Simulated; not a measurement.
# CrAuS2 (R-3m): other levels of theory at one geometry, part 2 of 2

Task: rerun one cell of CrAuS2 (R-3m) with changes to spin–orbit coupling, and weigh what each level gives against its time.

DFT at several levels, plane waves, PAW. The steps go on from the part before.

### 3 PBE+U+SOC with U = 3.7 eV on Cr 3d, moments along [001]

The input, input.yaml:

```yaml
crystal:
  lattice:
    - [0.0, 2.0964816888, 14.22774083]
    - [-1.8156064011, -1.0482408444, 14.22774083]
    - [1.8156064011, -1.0482408444, 14.22774083]
  atoms:
    - { symbol: Cr, position: [0.25, 0.25, 0.25], spin: 3.0, spin_axis: [0.0, 0.0, 1.0] }
    - { symbol: S, position: [0.4459857023, 0.4459857023, 0.4459857023] }
    - { symbol: S, position: [0.0540142977, 0.0540142977, 0.0540142977] }
    - { symbol: Au, position: [-3.8e-09, -3.8e-09, -3.8e-09] }
    - { symbol: Cr, position: [0.75, 0.75, 0.75], spin: 3.0, spin_axis: [0.0, 0.0, -1.0] }
    - { symbol: S, position: [0.9459856951, 0.9459856951, 0.9459856951] }
    - { symbol: S, position: [0.5540143049, 0.5540143049, 0.5540143049] }
    - { symbol: Au, position: [0.5000000038, 0.5000000038, 0.5000000038] }
basis:
  ecutwfc: 420
  ecutrho_ratio: 4
kpoints:
  mp_grid: { grid: [8, 8, 8] }
hamiltonian:
  xc: pbe
  hubbard: { sites: [{ species: Cr, l: d, u_eff: 3.7 }] }
scf:
  occupations: { method: gaussian, width: 0.05 }
  lower_state_search: "off"
output:
  forces: true
  stress: true
  eigenvalues: true
  populations: true
  hubbard: { sites: [{ species: Cr, l: d }] }
  dos: { projected: true, de: 0.02 }
magnetization:
  noncollinear: true
  spin_orbit: true
checkpoint:
  read: start.run
  write: ck
  compress: false
  write_wavefunctions: false
  write_every: 100000
```

start.run holds the state that an earlier run reached from these same starting moments.

Started as:

```sh
> dft run input.yaml --threads 4 --pin off --max-ram 10240MiB --backend cpu --events-out ev --progress --plain --runs-dir out
```

Output:

```text
Warning: output.stress: scf.convergence.dr2_threshold = 1e-7 eV (the SCF's general default) is looser than the 8e-10 eV advised for a printed stress (1e-10 eV for each atom of the cell: 8). What an SCF threshold leaves in a stress goes as its square root, and in the free energy as the threshold itself, and one threshold admits the most on a small cell: of the crystals measured, under no hybrid functional and no lock of the moments, on runs that ended without the residual-converged pass, on stresses that held no estimate of that error, the worst erred by over 100 MPa in a component at 1e-7 eV an atom and by under 5 at 1e-10. Set scf.convergence.dr2_threshold to 8e-10 eV or tighter. The threshold is an SCF's pass mark: one that does not reach it within its budget of iterations ends unconverged, or closes short of it on a stop that the run arms, and scf.convergence.dr2_threshold's page says what that costs each kind of run
Warning: RAYON_NUM_THREADS=4 ignored (pool sized by the plan → 4); use --threads N
basis.fft_grid_basis auto: the FFT boxes are laid along the combinations [[1, 0, -1], [0, 1, -1], [0, 0, 1]] of the cell's own vectors, 3.631, 3.631 and 14.381 Å long. The dense box has 25×25×100 points. Along the cell's own vectors, as sized, it would have 100×100×100, 16.00 times as many. Of the 12 symmetry operations that the crystal satisfies within crystal.symmetry.tolerance (time reversal apart; of a slab, those that keep its plane) the dense box along the cell's own vectors carries 12, and the one as laid loses 10 of those. basis.fft_grid_basis: typed keeps the cell's own vectors: state it where this run's energies or levels are differenced outside the engine with another run's, or held beside a run that keeps those vectors.
Cr: projections on atomic orbitals take those of the free atom [Ne] 3s2 3p6 3d5 4s1, of charge +0.00 (hamiltonian.pseudopotentials.projection_atoms); the dataset's partial waves leave at most 4.0e-10 of an orbital's norm unspanned inside its sphere
S: projections on atomic orbitals take those of the free atom [Ne] 3s2 3p4, of charge +0.00 (hamiltonian.pseudopotentials.projection_atoms); the dataset's partial waves leave at most 1.5e-11 of an orbital's norm unspanned inside its sphere
Au: projections on atomic orbitals take those of the free atom [Kr 4d10 4f14] 5s2 5p6 5d10 6s1, of charge +0.00 (hamiltonian.pseudopotentials.projection_atoms); the dataset's partial waves leave at most 4.6e-6 of an orbital's norm unspanned inside its sphere
Engine: dft, aarch64-unknown-linux-gnu
Pseudopotentials: kind: paw_fr
Pseudopotential: Cr, paw_fr, valence charge 14, recommended cutoff 420 eV (normal), Cr.paw#standard-fr
Pseudopotential: S, paw_fr, valence charge 6, recommended cutoff 420 eV (normal), S.paw#standard-fr
Pseudopotential: Au, paw_fr, valence charge 19, recommended cutoff 420 eV (normal), Au.paw#standard-fr
Functional definition: PBE
  parameter kappa = 0.804
  parameter beta = 0.06672455060314922
  exchange = pbe_x(kappa = kappa, mu = beta*pi^2/3)
  correlation = pbe_c(beta = beta)
Crystal: 8 atoms, lattice volume = 162.469 Å³
Basis set: ecut = 420 eV, 3107 PW (Γ), FFT grids on a1−a3, a2−a3, a3, exchange–correlation on 50×50×200 points (8 copies of the dense FFT grid, shifted against one another)
Bands: 108, of which v1, the nominal top of the filled ones, is band 90 counted from 1 (89 counted from 0)
Symmetry: 12 space group operations + 12 with time reversal
Magnetic group: BNS 167.108 (UNI 1338), of the structure as read, at distance tolerance 5.5e-5 Å
k-points: 65 of 512
Projection manifold: j_resolved (fully-relativistic pseudo-atomic orbitals)
Non-local potential: Cr, projectors of the file, l = 0: 3, l = 1: 4, l = 2: 6, l = 3: 2
Non-local potential: S, projectors of the file, l = 0: 2, l = 1: 4, l = 2: 4
Non-local potential: Au, projectors of the file, l = 0: 3, l = 1: 4, l = 2: 4, l = 3: 2
PAW form: soft (Blöchl's): semilocal exchange-correlation on the pseudo side does not see the compensation charge
PAW one-centre angular grid: Cr, 590 points (default); XC on 64 Gauss nodes
PAW one-centre angular grid: S, 110 points (default); XC on 64 Gauss nodes
PAW one-centre angular grid: Au, 590 points (default); XC on 64 Gauss nodes
Initial density: read from a saved state, or passed on in memory by an earlier SCF of this step, an earlier step, the calling program or the single point that the run made first
Stability of the state it starts from, as read at its close in the noncollinear treatment: not read negative (Ritz values of 1 − χ₀K, real part plus size of imaginary part, from 0.45 to 1.5, by its mixing steps under the symmetry group of the SCF that read it)
Starting moments: Σ|m| = 6 μB on 2 of 8 sites; this step starts from the density that it was given
Initial wavefunctions: pseudopotential atomic-orbital guess
Functional: x = pbe(κ = 0.804, μ = 0.2195149727645171), c = pbe(β = 0.06672455060314922)
iter 1 solved again at ethr=4.76e-7 eV; its pass at ethr=3.10e-3 eV (dr2=4.28e-4 eV) is discarded
SCF iter   1: F=—  HF=-36737.490901 eV  |F-HF|=—  |Δ(HF+E_count)|=         —  Δρ=2.22e-4  dr2=1.03e-4  dr2_m=4.03e-6  ethr=4.76e-7  |M|=9.18e-16 ∫|m|=7.75e0 μB  |m|>n=0.0e0 m-floor=0.0e0 τ_xc=1.3e-2 mc-row=0.0e0  β_m=0.30  ⟨swp⟩=3.0  Hψ=50638  notcnv=0
preconditioner: auto → Resta (q_TF=auto, 2.473 Å⁻¹)  ε∞=9.6  [insulator: Δε(μ)=0.718 eV  Ē_g=7.547 eV  σ=0.050 eV  W_gap=1.00  n_scr=46 (ndim 8)  ℏωp=22.2 eV  f_vac=0.014  D(μ)=0.00/eV (n_scr^D=0)  ε∞_Penn≈9.6]
spin=Noncollinear: Resta preconditioning applied to the charge; magnetization (m_x, m_y, m_z) channels mix plain (no charge-response kernel on spin).
SCF iter   2: F=—  HF=-36737.490895 eV  |F-HF|=—  |Δ(HF+E_count)|=   5.24e-6  Δρ=9.22e-5  dr2=1.38e-5  dr2_m=1.17e-6  ethr=1.15e-7  |M|=1.35e-15 ∫|m|=7.75e0 μB  |m|>n=0.0e0 m-floor=0.0e0 τ_xc=1.3e-2 mc-row=0.0e0  β_m=0.36  ⟨swp⟩=2.3  Hψ=10553  notcnv=0
SCF iter   3: F=—  HF=-36737.491053 eV  |F-HF|=—  |Δ(HF+E_count)|=   1.57e-4  Δρ=5.23e-5  dr2=4.29e-6  dr2_m=5.89e-7  ethr=1.54e-8  |M|=6.19e-16 ∫|m|=7.75e0 μB  |m|>n=0.0e0 m-floor=0.0e0 τ_xc=1.3e-2 mc-row=0.0e0  β_m=0.56  ⟨swp⟩=2.0  Hψ=10318  notcnv=0
SCF iter   4: F=—  HF=-36737.491055 eV  |F-HF|=—  |Δ(HF+E_count)|=   1.98e-6  Δρ=1.88e-5  dr2=7.26e-7  dr2_m=8.97e-8  ethr=4.77e-9  |M|=2.32e-15 ∫|m|=7.75e0 μB  |m|>n=0.0e0 m-floor=0.0e0 τ_xc=1.3e-2 mc-row=0.0e0  β_m=0.70  ⟨swp⟩=2.1  Hψ=11768  notcnv=0
SCF iter   5: F=-36737.491055 eV  HF=-36737.491055 eV  |F-HF|=9.28e-9  |Δ(HF+E_count)|=   4.33e-7  Δρ=5.92e-6  dr2=8.82e-8  dr2_m=4.02e-9  ethr=1.11e-10  |M|=4.69e-16 ∫|m|=7.75e0 μB  |m|>n=0.0e0 m-floor=0.0e0 τ_xc=1.3e-2 mc-row=0.0e0  ⟨swp⟩=2.8  Hψ=26163  notcnv=0
SCF 1 converged in 5 iterations: F = -36737.491055 eV  dr2 = 8.82e-8
SCF converged after 5 iterations
Magnetization: |M| = 0.0000 μB,  M = (-0.0000, +0.0000, +0.0000) μB
Absolute magnetization: 7.7548 μB (∫|m|, with the PAW one-centre terms)
  site 0: m = (+0.0000, -0.0000, +3.0158) μB, |m| = 3.0158 μB  (R = 1.01 Å)
  site 1: m = (+0.0000, -0.0000, +0.1512) μB, |m| = 0.1512 μB  (R = 0.95 Å)
  site 2: m = (+0.0000, -0.0000, +0.1512) μB, |m| = 0.1512 μB  (R = 0.95 Å)
  site 3: m = (+0.0000, -0.0000, -0.0000) μB, |m| = 0.0000 μB  (R = 0.95 Å)
  site 4: m = (-0.0000, +0.0000, -3.0158) μB, |m| = 3.0158 μB  (R = 1.01 Å)
  site 5: m = (-0.0000, +0.0000, -0.1512) μB, |m| = 0.1512 μB  (R = 0.95 Å)
  site 6: m = (-0.0000, +0.0000, -0.1512) μB, |m| = 0.1512 μB  (R = 0.95 Å)
  site 7: m = (+0.0000, -0.0000, +0.0000) μB, |m| = 0.0000 μB  (R = 0.95 Å)
Free energy (F): -36737.491055 eV
Harris-Foulkes:  -36737.491055 eV  (|F-HF|=9.28e-9)
Internal energy: -36737.491055 eV  (E = F + TS)
E sigma→0 (E₀):  -36737.491055 eV
Fermi energy:    9.462952 eV
--- Per-component energies (eV) ---
  E_band       = -1349.280257
  E_kinetic    = 2318.702614
  E_local      = -9608.458616  (includes V_loc(G=0)·N_el)
  E_nonlocal   = 396.773242
  E_hartree    = 4010.109179
  E_xc         = -1120.918751
  E_vxc        = -1252.255243  (∫ρ·V_xc dr)
  E_hubbard    = 3.855652  (on-site DFT+U / exact-exchange correction)
  E_vhub       = -9.497430  (the Hubbard potential's part of the band-sum identity)
  E_paw        = -24265.098582  (= ΣΔE_a)
  E_vpaw       = -1214.784604  (= ΣTr[D̂ρ^β])
  E_aug_tail   = 0.003377  (compensation charges beyond the density's cutoff)
  E_ewald      = -8472.459171
  E_smearing   = -0.000000  (= −TS)
  E_closure    = -0.000000  (closes the sum)
  Σ components = -36737.491055   (vs F -36737.491055, Δ=0.00e0)
--- Hubbard shell moments (per corrected site; Tr N, ν in electrons; μ in μ_B) ---
  shell 0: Tr N=4.6510  μ_S=(+0.0000, -0.0000, +3.3931)  μ_L=(-0.0000, -0.0000, -0.0063)  μ=(+0.0000, -0.0000, +3.3867)  ν=0.0216 along (+0.000, +0.000, +1.000)
  shell 1: Tr N=4.6510  μ_S=(-0.0000, +0.0000, -3.3931)  μ_L=(+0.0000, +0.0000, +0.0063)  μ=(-0.0000, +0.0000, -3.3867)  ν=0.0216 along (-0.000, +0.000, -1.000)
--- Forces (eV/Å), atoms counted from 1 ---
  atom   1  Cr     0.00000000     0.00000000     0.00000000
  atom   2  S      0.00000000    -0.00000000     0.07379462
  atom   3  S     -0.00000000     0.00000000    -0.07379462
  atom   4  Au    -0.00000000     0.00000000    -0.00000000
  atom   5  Cr    -0.00000000     0.00000000     0.00000000
  atom   6  S      0.00000000    -0.00000000     0.07379462
  atom   7  S     -0.00000000     0.00000000    -0.07379462
  atom   8  Au     0.00000000     0.00000000     0.00000000
  max |Σ_I F_I| component: 1.39e-17 eV/Å
--- Stress (GPa, compression-positive) ---
       -0.043408      -0.000000       0.000000
       -0.000000      -0.043408      -0.000000
        0.000000      -0.000000      -0.653901
  P = ⅓ Tr σ = -0.2469 GPa (-2.469 kbar)
--- Band table (eV; the first three rows and the last of 65) ---
  k-point 0: bands = ["-95.2764", "-95.2764", "-95.2764", "-95.2764", "-64.0099", "-64.0099", "-60.7099", "-60.7099", "-59.0347", "-59.0347", "-59.0347", "-59.0347", "-42.6934", "-42.6934", "-42.6934", "-42.6934", "-42.3326", "-42.3326", "-42.3325", "-42.3325", "-35.7604", "-35.7604", "-35.4395", "-35.4395", "-35.0061", "-35.0061", "-32.3581", "-32.3581", "-32.0573", "-32.0573", "-31.7530", "-31.7530", "-4.9961", "-4.9961", "-4.7327", "-4.7327", "-3.8585", "-3.8585", "-3.3470", "-3.3470", "1.9025", "1.9025", "3.7365", "3.7365", "3.9415", "3.9415", "4.5348", "4.5348", "4.6170", "4.6170", "4.8937", "4.8937", "5.0041", "5.0041", "5.1966", "5.1966", "5.2181", "5.2181", "5.6414", "5.6414", "5.7492", "5.7492", "6.0170", "6.0170", "6.2305", "6.2305", "6.3054", "6.3054", "6.3094", "6.3094", "6.5086", "6.5086", "6.8621", "6.8621", "6.9073", "6.9073", "6.9260", "6.9260", "7.1135", "7.1135", "7.2071", "7.2071", "8.1618", "8.1618", "8.2604", "8.2604", "8.8935", "8.8935", "9.1056", "9.1056", "11.0696", "11.0696", "11.1469", "11.1469", "11.2532", "11.2532", "11.8677", "11.8677", "11.9054", "11.9054", "12.6217", "12.6217", "13.1096", "13.1096", "13.2577", "13.2577", "13.2605", "13.2605"]
  k-point 1: bands = ["-95.2764", "-95.2764", "-95.2763", "-95.2763", "-64.0095", "-64.0095", "-60.7100", "-60.7100", "-59.0349", "-59.0349", "-59.0349", "-59.0349", "-42.6937", "-42.6937", "-42.6937", "-42.6937", "-42.3336", "-42.3336", "-42.3336", "-42.3336", "-35.7619", "-35.7619", "-35.4392", "-35.4392", "-35.0078", "-35.0078", "-32.3599", "-32.3599", "-32.0568", "-32.0568", "-31.7550", "-31.7550", "-4.8688", "-4.8688", "-4.5975", "-4.5975", "-3.8095", "-3.8095", "-3.3128", "-3.3128", "2.0129", "2.0129", "3.7162", "3.7162", "3.9184", "3.9184", "4.3979", "4.3979", "4.6555", "4.6555", "4.8836", "4.8836", "5.0719", "5.0719", "5.1573", "5.1573", "5.2518", "5.2518", "5.5883", "5.5883", "5.7498", "5.7498", "5.9663", "5.9663", "6.0877", "6.0877", "6.2562", "6.2562", "6.3788", "6.3788", "6.4924", "6.4924", "6.6899", "6.6899", "6.9371", "6.9371", "6.9454", "6.9454", "7.0989", "7.0989", "7.4995", "7.4995", "7.7194", "7.7194", "8.0614", "8.0614", "8.4865", "8.4865", "8.8732", "8.8732", "10.6006", "10.6006", "11.0295", "11.0295", "11.3957", "11.3957", "11.8495", "11.8495", "12.1623", "12.1623", "12.6233", "12.6233", "13.0765", "13.0765", "13.1639", "13.1639", "13.3017", "13.3017"]
  k-point 2: bands = ["-95.2763", "-95.2763", "-95.2763", "-95.2763", "-64.0089", "-64.0089", "-60.7097", "-60.7097", "-59.0352", "-59.0352", "-59.0352", "-59.0352", "-42.6943", "-42.6943", "-42.6942", "-42.6942", "-42.3361", "-42.3361", "-42.3361", "-42.3361", "-35.7655", "-35.7655", "-35.4385", "-35.4385", "-35.0118", "-35.0118", "-32.3644", "-32.3644", "-32.0557", "-32.0557", "-31.7600", "-31.7600", "-4.5288", "-4.5288", "-4.2344", "-4.2344", "-3.6998", "-3.6998", "-3.2401", "-3.2401", "2.2823", "2.2823", "3.4134", "3.4134", "3.9591", "3.9591", "4.2347", "4.2347", "4.5599", "4.5599", "4.8485", "4.8485", "4.9069", "4.9069", "5.1776", "5.1776", "5.3041", "5.3041", "5.5034", "5.5034", "5.6453", "5.6453", "5.8269", "5.8269", "5.9679", "5.9679", "6.1203", "6.1203", "6.2896", "6.2896", "6.5083", "6.5083", "6.8050", "6.8050", "6.9742", "6.9742", "7.0359", "7.0359", "7.1853", "7.1853", "7.2511", "7.2511", "7.6664", "7.6664", "7.6794", "7.6794", "7.8684", "7.8684", "8.4509", "8.4509", "9.9583", "9.9583", "10.9595", "10.9595", "11.4812", "11.4812", "11.9397", "11.9397", "12.1932", "12.1932", "12.7109", "12.7109", "12.7776", "12.7776", "13.4465", "13.4465", "13.5206", "13.5206"]
  k-point 64: bands = ["-95.2765", "-95.2765", "-95.2763", "-95.2763", "-64.0099", "-64.0099", "-60.7099", "-60.7099", "-59.0347", "-59.0347", "-59.0347", "-59.0347", "-42.6934", "-42.6934", "-42.6934", "-42.6934", "-42.3326", "-42.3326", "-42.3326", "-42.3326", "-35.7604", "-35.7604", "-35.4395", "-35.4395", "-35.0061", "-35.0061", "-32.3581", "-32.3581", "-32.0573", "-32.0573", "-31.7530", "-31.7530", "-4.9100", "-4.9100", "-4.8606", "-4.8606", "-3.6734", "-3.6734", "-3.5009", "-3.5009", "2.2784", "2.2784", "2.7274", "2.7274", "4.5329", "4.5329", "4.5483", "4.5483", "4.6204", "4.6204", "4.9126", "4.9126", "5.1540", "5.1540", "5.2546", "5.2546", "5.4151", "5.4151", "5.6764", "5.6764", "5.7631", "5.7631", "6.0349", "6.0349", "6.1038", "6.1038", "6.1359", "6.1359", "6.3490", "6.3490", "6.6191", "6.6191", "6.7129", "6.7129", "6.9072", "6.9072", "6.9138", "6.9138", "6.9474", "6.9474", "6.9631", "6.9631", "8.4457", "8.4457", "8.6161", "8.6161", "8.6465", "8.6465", "8.8227", "8.8227", "11.1173", "11.1173", "11.1912", "11.1912", "11.6211", "11.6211", "11.8647", "11.8647", "11.9044", "11.9044", "12.2549", "12.2549", "13.0481", "13.0481", "13.2398", "13.2398", "13.2435", "13.2435"]
Occupation matrices written to <dir>
--- Löwdin populations: 8 sites ---
  site symbol       q [e]
     0     Cr     13.1878
     1      S      6.4416
     2      S      6.4416
     3     Au     18.6825
     4     Cr     13.1878
     5      S      6.4416
     6      S      6.4416
     7     Au     18.6825
  spilling = 0.005476 (of n_electrons = 90.000000)
--- Occupation matrices: 2 shells (run DFT+U table (all-electron-ortho-atomic); ε = 8.64e-3) ---
  Cr0 d_3D: site group D3d (-3m)
  Cr0 d_3D spinor Tr n = 4.6510  λ = 0.037 0.053 0.054 0.242 0.243 0.529 0.534 0.986 0.987 0.987  [z2 1.00 E1/2g(1.00) | 2× x2-y2 0.33 E1/2g(0.50) | 2× xz 0.33 E1/2g(0.50) | 2× xz 0.34 E1/2g(0.50) | 3× z2 0.33 E1/2g(0.67)]
  Cr4 d_3D: site group D3d (-3m)
  Cr4 d_3D spinor Tr n = 4.6510  λ = 0.037 0.053 0.054 0.242 0.243 0.529 0.534 0.986 0.987 0.987  [z2 1.00 E1/2g(1.00) | 2× x2-y2 0.33 E1/2g(0.50) | 2× xz 0.33 E1/2g(0.50) | 2× xz 0.34 E1/2g(0.50) | 3× z2 0.33 E1/2g(0.67)]
  Tr n, λ and their labels are of the run-group-symmetrised matrices; stabiliser: 24 of 48 elements of G0×{1,Θ} (closed), max defect 4.2e-15 at τ = 1.8e-3
```

Wall time 1.8 min (4 threads of Arm Neoverse V2, shared host); peak memory 3.5 GiB.

This gives: volume 20.309 Å³/atom, pressure -0.25 GPa, mesh gap 0.72 eV, moments in the atoms' spheres Cr 3.02, -3.02; S 0.15, -0.15 μB.

States per cell in windows of 1 eV (zero at the valence-band top), total and by projection:

```tsv
from	to	total	S 3p	Au 5d	Cr 3d
-7	-6	3.42	1.75	0.93	0.37
-6	-5	3.36	1.71	0.77	0.66
-5	-4	8.85	3.37	3.59	1.46
-4	-3	11.22	3.32	4.59	2.78
-3	-2	11.87	3.88	4.51	2.73
-2	-1	8.50	3.41	3.65	0.81
-1	0	2.70	1.11	1.01	0.18
0	1	1.02	0.27	0.04	0.51
1	2	2.96	1.27	0.09	1.25
2	3	4.15	0.52	0.13	2.07
```

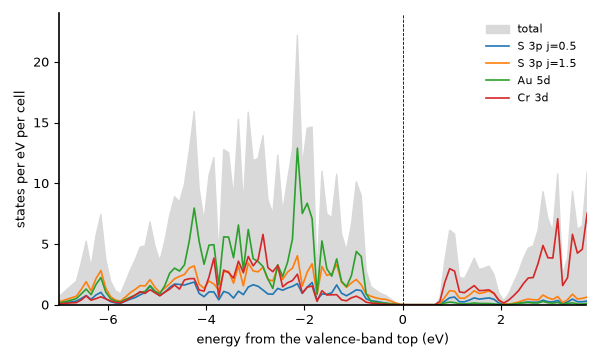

Total and projected density of states, in bins of 0.1 eV; the range shown is -7 to 3.74297 eV.

The projection uses the shells of the potentials' files: it has no valence p orbitals on Cr, Au, so such weight is missing from the shares.

How the shells are filled (orbitals counted by the eigenvalues of the occupation matrices):

```tsv
shell	channel	electrons	over 0.8	0.2 to 0.8	under 0.2
Cr 3d (atom 1)	both spins	4.65	3	4	3
```

### 4 All levels side by side

What follows sums up all 2 parts.

| level | mesh | gap on the mesh (eV) | pressure (GPa) | largest spin moment (μB) | time |
| --- | --- | --- | --- | --- | --- |
| PBE+U with U = 3.7 eV on Cr 3d | 8×8×8 | 0.85 | 0.0 | 3.01 | 1.9 min* |
| PBE+U+SOC with U = 3.7 eV on Cr 3d, moments along [001] | 8×8×8 | 0.72 | -0.2 | 3.02 | 3 min* |

Times are on 4 threads of Arm Neoverse V2, shared host, seeding runs included; some runs start from a saved state, which makes them quicker. * Includes bands or densities of states.

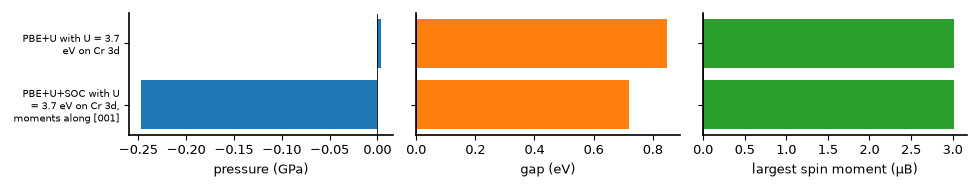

The levels compared at the fixed cell.

The pressure runs from -0.2 GPa (PBE+U+SOC with U = 3.7 eV on Cr 3d, moments along [001]) to 0.0 GPa (PBE+U with U = 3.7 eV on Cr 3d); a negative pressure means that level wants a smaller cell, a positive one a larger cell. The gap is widest with PBE+U with U = 3.7 eV on Cr 3d (0.85 eV) and narrowest with PBE+U+SOC with U = 3.7 eV on Cr 3d, moments along [001] (0.72 eV). Spin–orbit coupling alone moves the gap by -0.13 eV. Runs that start from the base's state can stay on it, so another U may have a lower state that wasn't reached. Total energies of different levels have different zeros and can't be compared.
